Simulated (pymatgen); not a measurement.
# X-ray and neutron powder patterns of K₂PbH₆O₆

K₂PbH₆O₆ in the trigonal space group R3̄; a = 6.719 Å and c = 13.249 Å (computed by DFT). Both patterns were computed from this one structure by kinematic theory, for Cu Kα radiation (1.5418 Å) and neutrons of 2.52 Å (nuclear scattering alone). The axis Q = 4π sin θ/λ doesn’t depend on the wavelength, so lines of the same planes stand at the same place.

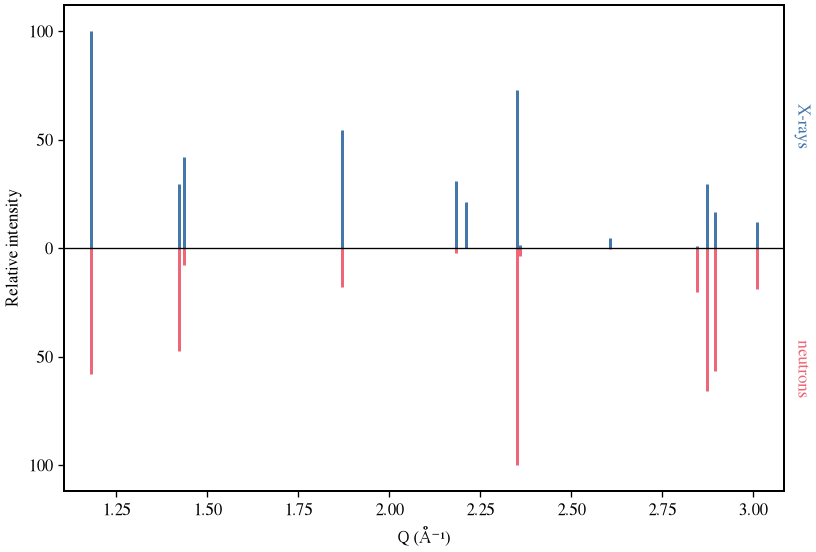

In the range that both cover, (101) (d = 5.328 Å) is the strongest line with X-rays and (21̄3) (d = 2.674 Å) with neutrons. (31̄1) goes from 17 % with X-rays to 57 % with neutrons. (101) goes from 100 % with X-rays to 58 % with neutrons. X-rays scatter from electrons, so Pb with 82 of them outweighs H with 1, and the atoms' scattering falls off towards high Q. Neutrons scatter from nuclei, without such a fall-off, and with scattering lengths that have nothing to do with the number of electrons: 9.4 fm for Pb, 3.7 fm for K, 5.8 fm for O and −3.7 fm for H. The negative sign of H means a phase opposite to that of the other nuclei. The X-ray pattern was computed with the atoms at rest, the neutron pattern with B factors of 0.8 to 1.6 Å². Both patterns are scaled to their strongest line in the range shown; lines under about 0.5 % are missing. Whether K₂PbH₆O₆ takes this structure at room conditions isn't tested here.

What the underlying runs cost (pymatgen, K2H6PbO6), all on 1 thread of Arm Neoverse V2, shared host:

| run | wall time |
| --- | --- |
| X-ray powder pattern | 1.5 s |
| neutron powder pattern | 1.1 s |
